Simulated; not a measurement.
# B2+ (quartet): PBE, revPBE, r2SCAN, PBE0, B3LYP, wB97M-V, B2PLYP, RPA-PBE over a scan of the distance B1–B2, cc-pVQZ

How well do these functionals follow the top wave-function level for B2+ (quartet) over a scan of the distance B1–B2?

Computed with an electronic-structure code, Gaussian basis. Level: cc-pVQZ, all electrons in the functionals, frozen cores in the correlation of double hybrids and RPA.

The runs, in order: PBE, revPBE, r2SCAN, PBE0, B3LYP, wB97M-V, B2PLYP, RPA-PBE, at 1.281 Å; 1.479 Å; 1.628 Å; 1.811 Å; 1.938 Å; 2.296 Å; 2.553 Å; 3.012 Å; 3.592 Å; 4.444 Å; 5.557 Å (not every functional at every point).

17 further runs of the same task are left out: 3 that didn't finish, 14 set aside as unsound or not needed. Runs told in other sessions of the task aren't counted.

### 1 What is computed

The geometry derives from a PBE0/def2-TZVP stationary point (not a proven minimum). One bond is set to the value named and the two fragments are kept rigid.

2 atoms, charge 1, spin multiplicity 4.

Atoms are counted from 1 here; the program's logs count them from 0.

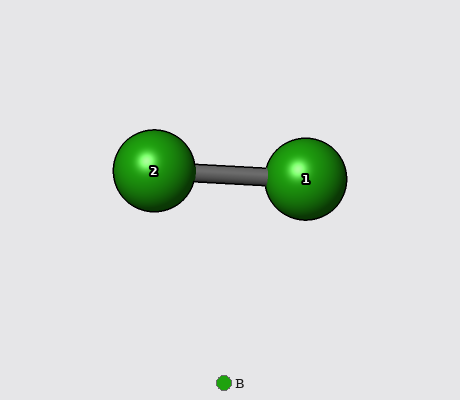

The structure; boron green; atoms are numbered from 1 in the order of the file.

No dispersion term is added; wB97M-V holds VV10 nonlocal correlation. B3LYP takes the VWN-RPA correlation.

The geometry shown and the zero of energy belong to the point 1.628 Å. The yardstick, UCCSDT(Q), and other wave-function levels (R restricted, U unrestricted, valence and pair active spaces) come from earlier runs.

### 2 PBE, 1.281 Å

in.yaml reads:

```yaml
crystal:
  periodic: [false, false, false]
  atoms:
    - {symbol: B, position_ang: [0.000000, 0.000000, 0.000000]}
    - {symbol: B, position_ang: [0.000000, 0.000000, 1.281000]}
basis:
  gaussian: {orbitals: cc-pVQZ}
total_charge: 1
magnetization: {spin_polarized: true, initial_magnetization: 3}
hamiltonian: {xc: {name: PBE}}
output: {orbitals: {seedname: orbitals}}
```

Command:

```console
dft run in.yaml --threads 2 --pin off --events-out ev --progress --plain --max-ram 24576MiB --backend cuda --devices 0, --max-vram 18GiB
```

What it wrote, shortened:

```text
Functional definition: PBE
  name "PBE"
  cite "Perdew, Burke & Ernzerhof, Phys. Rev. Lett. 77, 3865 (1996) doi:10.1103/PhysRevLett.77.3865"
  parent pbe
[...]
332 factors; their error is unknown
[...]
mean field -1331.39984560 eV, -48.9280418704 hartree, gradient 1.7e-5 eV, S^2 3.761147; 1 other end points of the search recorded, 0 dependent functions left out
reference -1331.39988949 eV, -48.9280434837 hartree; 6, 3 occupied and 104, 107 virtual orbitals, 332 factors
Total energy: -1331.39988949 eV, -48.9280434837 hartree
```

Wall time 10 s (1 × H100 (card shared with other runs) with 2 threads of AMD EPYC 7R13, shared host); peak host memory 0.76 GiB.

From the report: ⟨S²⟩ of the determinant 3.761 (pure quartet: 3.75).

### 3 PBE, 1.479 Å

Edit in.yaml of step 2 so:

```diff
@@ -4,3 +4,3 @@
     - {symbol: B, position_ang: [0.000000, 0.000000, 0.000000]}
-    - {symbol: B, position_ang: [0.000000, 0.000000, 1.281000]}
+    - {symbol: B, position_ang: [0.000000, 0.000000, 1.479000]}
 basis:
```

Launched as before.

What it wrote, shortened:

```text
Functional definition: PBE
  name "PBE"
  cite "Perdew, Burke & Ernzerhof, Phys. Rev. Lett. 77, 3865 (1996) doi:10.1103/PhysRevLett.77.3865"
  parent pbe
[...]
332 factors; their error is unknown
[...]
mean field -1332.86477778 eV, -48.9818771352 hartree, gradient 1.5e-6 eV, S^2 3.765801; 4 other end points of the search recorded, 0 dependent functions left out
reference -1332.86482241 eV, -48.9818787753 hartree; 6, 3 occupied and 104, 107 virtual orbitals, 332 factors
Total energy: -1332.86482241 eV, -48.9818787753 hartree
```

It took 2.7 s on 1 × H100 (card shared with other runs) with 2 threads of AMD EPYC 7R13, shared host; peak host memory 0.77 GiB.

From the report: ⟨S²⟩ of the determinant 3.766 (pure quartet: 3.75).

### 4 PBE, 1.628 Å

Edit in.yaml of step 3 so:

```diff
@@ -4,3 +4,3 @@
     - {symbol: B, position_ang: [0.000000, 0.000000, 0.000000]}
-    - {symbol: B, position_ang: [0.000000, 0.000000, 1.479000]}
+    - {symbol: B, position_ang: [0.000000, 0.000000, 1.628200]}
 basis:
```

Launched as before.

What it wrote, shortened:

```text
Functional definition: PBE
  name "PBE"
  cite "Perdew, Burke & Ernzerhof, Phys. Rev. Lett. 77, 3865 (1996) doi:10.1103/PhysRevLett.77.3865"
  parent pbe
[...]
332 factors; their error is unknown
[...]
mean field -1332.91849621 eV, -48.9838512510 hartree, gradient 2.7e-6 eV, S^2 3.755326; 11 other end points of the search recorded, 0 dependent functions left out
reference -1332.91854120 eV, -48.9838529043 hartree; 6, 3 occupied and 104, 107 virtual orbitals, 332 factors
Total energy: -1332.91854120 eV, -48.9838529043 hartree
```

It took 3.8 s on 1 × H100 (card shared with other runs) with 2 threads of AMD EPYC 7R13, shared host; peak host memory 0.77 GiB.

From the report: ⟨S²⟩ of the determinant 3.755 (pure quartet: 3.75).

### 5 PBE, 1.811 Å

Edit in.yaml of step 4 so:

```diff
@@ -4,3 +4,3 @@
     - {symbol: B, position_ang: [0.000000, 0.000000, 0.000000]}
-    - {symbol: B, position_ang: [0.000000, 0.000000, 1.628200]}
+    - {symbol: B, position_ang: [0.000000, 0.000000, 1.811000]}
 basis:
```

The command is unchanged.

What it wrote, shortened:

```text
Functional definition: PBE
  name "PBE"
  cite "Perdew, Burke & Ernzerhof, Phys. Rev. Lett. 77, 3865 (1996) doi:10.1103/PhysRevLett.77.3865"
  parent pbe
[...]
332 factors; their error is unknown
[...]
mean field -1332.67363570 eV, -48.9748527934 hartree, gradient 9.2e-7 eV, S^2 3.751185; 8 other end points of the search recorded, 0 dependent functions left out
reference -1332.67368083 eV, -48.9748544519 hartree; 6, 3 occupied and 104, 107 virtual orbitals, 332 factors
Total energy: -1332.67368083 eV, -48.9748544519 hartree
```

Wall time 10 s (1 × H100 (card shared with other runs) with 2 threads of AMD EPYC 7R13, shared host); peak host memory 0.77 GiB.

From the report: ⟨S²⟩ of the determinant 3.751 (pure quartet: 3.75).

From 1.628 Å: +0.245 eV.

### 6 revPBE, 1.281 Å

in.yaml reads:

```yaml
crystal:
  periodic: [false, false, false]
  atoms:
    - {symbol: B, position_ang: [0.000000, 0.000000, 0.000000]}
    - {symbol: B, position_ang: [0.000000, 0.000000, 1.281000]}
basis:
  gaussian: {orbitals: cc-pVQZ}
total_charge: 1
magnetization: {spin_polarized: true, initial_magnetization: 3}
hamiltonian: {xc: {name: revPBE}}
```

The command is unchanged.

What it wrote, shortened:

```text
Functional definition: revPBE
  name "revPBE"
  cite "Zhang & Yang, Phys. Rev. Lett. 80, 890 (1998) doi:10.1103/PhysRevLett.80.890"
  cite "Perdew, Burke & Ernzerhof, Phys. Rev. Lett. 77, 3865 (1996) doi:10.1103/PhysRevLett.77.3865"
[...]
332 factors; their error is unknown
[...]
mean field -1333.49169579 eV, -49.0049159471 hartree, gradient 8.3e-6 eV, S^2 3.762597; 1 other end points of the search recorded, 0 dependent functions left out
reference -1333.49175020 eV, -49.0049179465 hartree; 6, 3 occupied and 104, 107 virtual orbitals, 332 factors
Total energy: -1333.49175020 eV, -49.0049179465 hartree
```

Run time: 8 s. Hardware: 1 × H100 (card shared with other runs) with 2 threads of AMD EPYC 7R13, shared host; peak host memory 0.76 GiB.

From the report: ⟨S²⟩ of the determinant 3.763 (pure quartet: 3.75).

### 7 revPBE, 1.479 Å

Edit in.yaml of step 6 so:

```diff
@@ -4,3 +4,3 @@
     - {symbol: B, position_ang: [0.000000, 0.000000, 0.000000]}
-    - {symbol: B, position_ang: [0.000000, 0.000000, 1.281000]}
+    - {symbol: B, position_ang: [0.000000, 0.000000, 1.479000]}
 basis:
```

Launched as before.

What it wrote, shortened:

```text
Functional definition: revPBE
  name "revPBE"
  cite "Zhang & Yang, Phys. Rev. Lett. 80, 890 (1998) doi:10.1103/PhysRevLett.80.890"
  cite "Perdew, Burke & Ernzerhof, Phys. Rev. Lett. 77, 3865 (1996) doi:10.1103/PhysRevLett.77.3865"
[...]
332 factors; their error is unknown
[...]
mean field -1334.99544047 eV, -49.0601775447 hartree, gradient 1.5e-6 eV, S^2 3.767647; 4 other end points of the search recorded, 0 dependent functions left out
reference -1334.99549584 eV, -49.0601795797 hartree; 6, 3 occupied and 104, 107 virtual orbitals, 332 factors
Total energy: -1334.99549584 eV, -49.0601795797 hartree
```

Run time: 2.8 s. Hardware: 1 × H100 (card shared with other runs) with 2 threads of AMD EPYC 7R13, shared host; peak host memory 0.77 GiB.

From the report: ⟨S²⟩ of the determinant 3.768 (pure quartet: 3.75).

### 8 revPBE, 1.628 Å

Edit in.yaml of step 7 so:

```diff
@@ -4,3 +4,3 @@
     - {symbol: B, position_ang: [0.000000, 0.000000, 0.000000]}
-    - {symbol: B, position_ang: [0.000000, 0.000000, 1.479000]}
+    - {symbol: B, position_ang: [0.000000, 0.000000, 1.628200]}
 basis:
```

The command is unchanged.

What it wrote, shortened:

```text
Functional definition: revPBE
  name "revPBE"
  cite "Zhang & Yang, Phys. Rev. Lett. 80, 890 (1998) doi:10.1103/PhysRevLett.80.890"
  cite "Perdew, Burke & Ernzerhof, Phys. Rev. Lett. 77, 3865 (1996) doi:10.1103/PhysRevLett.77.3865"
[...]
332 factors; their error is unknown
[...]
mean field -1335.09433856 eV, -49.0638119826 hartree, gradient 3.7e-6 eV, S^2 3.751361; 7 other end points of the search recorded, 0 dependent functions left out
reference -1335.09439398 eV, -49.0638140194 hartree; 6, 3 occupied and 104, 107 virtual orbitals, 332 factors
Total energy: -1335.09439398 eV, -49.0638140194 hartree
```

It took 13 s on 1 × H100 (card shared with other runs) with 2 threads of AMD EPYC 7R13, shared host; peak host memory 0.76 GiB.

From the report: ⟨S²⟩ of the determinant 3.751 (pure quartet: 3.75).

### 9 revPBE, 1.811 Å

Edit in.yaml of step 8 so:

```diff
@@ -4,3 +4,3 @@
     - {symbol: B, position_ang: [0.000000, 0.000000, 0.000000]}
-    - {symbol: B, position_ang: [0.000000, 0.000000, 1.628200]}
+    - {symbol: B, position_ang: [0.000000, 0.000000, 1.811000]}
 basis:
```

Launched as before.

What it wrote, shortened:

```text
Functional definition: revPBE
  name "revPBE"
  cite "Zhang & Yang, Phys. Rev. Lett. 80, 890 (1998) doi:10.1103/PhysRevLett.80.890"
  cite "Perdew, Burke & Ernzerhof, Phys. Rev. Lett. 77, 3865 (1996) doi:10.1103/PhysRevLett.77.3865"
[...]
332 factors; their error is unknown
[...]
mean field -1334.87190748 eV, -49.0556377911 hartree, gradient 1.1e-6 eV, S^2 3.751396; 8 other end points of the search recorded, 0 dependent functions left out
reference -1334.87196363 eV, -49.0556398547 hartree; 6, 3 occupied and 104, 107 virtual orbitals, 332 factors
Total energy: -1334.87196363 eV, -49.0556398547 hartree
```

It took 11 s on 1 × H100 (card shared with other runs) with 2 threads of AMD EPYC 7R13, shared host; peak host memory 0.76 GiB.

From the report: ⟨S²⟩ of the determinant 3.751 (pure quartet: 3.75).

From 1.628 Å: +0.222 eV.

### 10 r2SCAN, 1.281 Å

in.yaml reads:

```yaml
crystal:
  periodic: [false, false, false]
  atoms:
    - {symbol: B, position_ang: [0.000000, 0.000000, 0.000000]}
    - {symbol: B, position_ang: [0.000000, 0.000000, 1.281000]}
basis:
  gaussian: {orbitals: cc-pVQZ}
total_charge: 1
magnetization: {spin_polarized: true, initial_magnetization: 3}
hamiltonian: {xc: {name: r2SCAN}}
```

Launched as before.

What it wrote, shortened:

```text
Functional definition: r2SCAN
  name "r2SCAN"
  cite "Furness, Kaplan, Ning, Perdew & Sun, J. Phys. Chem. Lett. 11, 8208 (2020) doi:10.1021/acs.jpclett.0c02405"
  cite "Furness, Kaplan, Ning, Perdew & Sun, J. Phys. Chem. Lett. 11, 9248 (2020) doi:10.1021/acs.jpclett.0c03077"
  parent r2scan
[...]
332 factors; their error is unknown
[...]
mean field -1332.95775059 eV, -48.9852938229 hartree, gradient 4.8e-5 eV, S^2 3.777499; 4 other end points of the search recorded, 0 dependent functions left out
reference -1332.95776598 eV, -48.9852943885 hartree; 6, 3 occupied and 104, 107 virtual orbitals, 332 factors
Total energy: -1332.95776598 eV, -48.9852943885 hartree
```

Run time: 9.5 s. Hardware: 1 × H100 (card shared with other runs) with 2 threads of AMD EPYC 7R13, shared host; peak host memory 0.78 GiB.

From the report: ⟨S²⟩ of the determinant 3.777 (pure quartet: 3.75).

### 11 r2SCAN, 1.479 Å

Edit in.yaml of step 10 so:

```diff
@@ -4,3 +4,3 @@
     - {symbol: B, position_ang: [0.000000, 0.000000, 0.000000]}
-    - {symbol: B, position_ang: [0.000000, 0.000000, 1.281000]}
+    - {symbol: B, position_ang: [0.000000, 0.000000, 1.479000]}
 basis:
```

Launched as before.

What it wrote, shortened:

```text
Functional definition: r2SCAN
  name "r2SCAN"
  cite "Furness, Kaplan, Ning, Perdew & Sun, J. Phys. Chem. Lett. 11, 8208 (2020) doi:10.1021/acs.jpclett.0c02405"
  cite "Furness, Kaplan, Ning, Perdew & Sun, J. Phys. Chem. Lett. 11, 9248 (2020) doi:10.1021/acs.jpclett.0c03077"
  parent r2scan
[...]
332 factors; their error is unknown
[...]
mean field -1334.40691194 eV, -49.0385495201 hartree, gradient 3.2e-6 eV, S^2 3.786107; 4 other end points of the search recorded, 0 dependent functions left out
reference -1334.40692821 eV, -49.0385501181 hartree; 6, 3 occupied and 104, 107 virtual orbitals, 332 factors
Total energy: -1334.40692821 eV, -49.0385501181 hartree
```

It took 3.7 s on 1 × H100 (card shared with other runs) with 2 threads of AMD EPYC 7R13, shared host; peak host memory 0.78 GiB.

From the report: ⟨S²⟩ of the determinant 3.786 (pure quartet: 3.75).

### 12 r2SCAN, 1.628 Å

Edit in.yaml of step 11 so:

```diff
@@ -4,3 +4,3 @@
     - {symbol: B, position_ang: [0.000000, 0.000000, 0.000000]}
-    - {symbol: B, position_ang: [0.000000, 0.000000, 1.479000]}
+    - {symbol: B, position_ang: [0.000000, 0.000000, 1.628200]}
 basis:
```

Launched as before.

What it wrote, shortened:

```text
Functional definition: r2SCAN
  name "r2SCAN"
  cite "Furness, Kaplan, Ning, Perdew & Sun, J. Phys. Chem. Lett. 11, 8208 (2020) doi:10.1021/acs.jpclett.0c02405"
  cite "Furness, Kaplan, Ning, Perdew & Sun, J. Phys. Chem. Lett. 11, 9248 (2020) doi:10.1021/acs.jpclett.0c03077"
  parent r2scan
[...]
332 factors; their error is unknown
[...]
mean field -1334.60825352 eV, -49.0459486868 hartree, gradient 6.6e-7 eV, S^2 3.752967; 7 other end points of the search recorded, 0 dependent functions left out
reference -1334.60826996 eV, -49.0459492911 hartree; 6, 3 occupied and 104, 107 virtual orbitals, 332 factors
Total energy: -1334.60826996 eV, -49.0459492911 hartree
```

Wall time 8.5 s (1 × H100 (card shared with other runs) with 2 threads of AMD EPYC 7R13, shared host); peak host memory 0.78 GiB.

From the report: ⟨S²⟩ of the determinant 3.753 (pure quartet: 3.75).

### 13 r2SCAN, 1.811 Å

Edit in.yaml of step 12 so:

```diff
@@ -4,3 +4,3 @@
     - {symbol: B, position_ang: [0.000000, 0.000000, 0.000000]}
-    - {symbol: B, position_ang: [0.000000, 0.000000, 1.628200]}
+    - {symbol: B, position_ang: [0.000000, 0.000000, 1.811000]}
 basis:
```

Launched as before.

What it wrote, shortened:

```text
Functional definition: r2SCAN
  name "r2SCAN"
  cite "Furness, Kaplan, Ning, Perdew & Sun, J. Phys. Chem. Lett. 11, 8208 (2020) doi:10.1021/acs.jpclett.0c02405"
  cite "Furness, Kaplan, Ning, Perdew & Sun, J. Phys. Chem. Lett. 11, 9248 (2020) doi:10.1021/acs.jpclett.0c03077"
  parent r2scan
[...]
332 factors; their error is unknown
[...]
mean field -1334.32289018 eV, -49.0354617776 hartree, gradient 8.4e-6 eV, S^2 3.753143; 9 other end points of the search recorded, 0 dependent functions left out
reference -1334.32290723 eV, -49.0354624040 hartree; 6, 3 occupied and 104, 107 virtual orbitals, 332 factors
Total energy: -1334.32290723 eV, -49.0354624040 hartree
```

Wall time 12 s (1 × H100 (card shared with other runs) with 2 threads of AMD EPYC 7R13, shared host); peak host memory 0.78 GiB.

From the report: ⟨S²⟩ of the determinant 3.753 (pure quartet: 3.75).

From 1.628 Å: +0.285 eV.

(Part 1 of 3 ends here.)
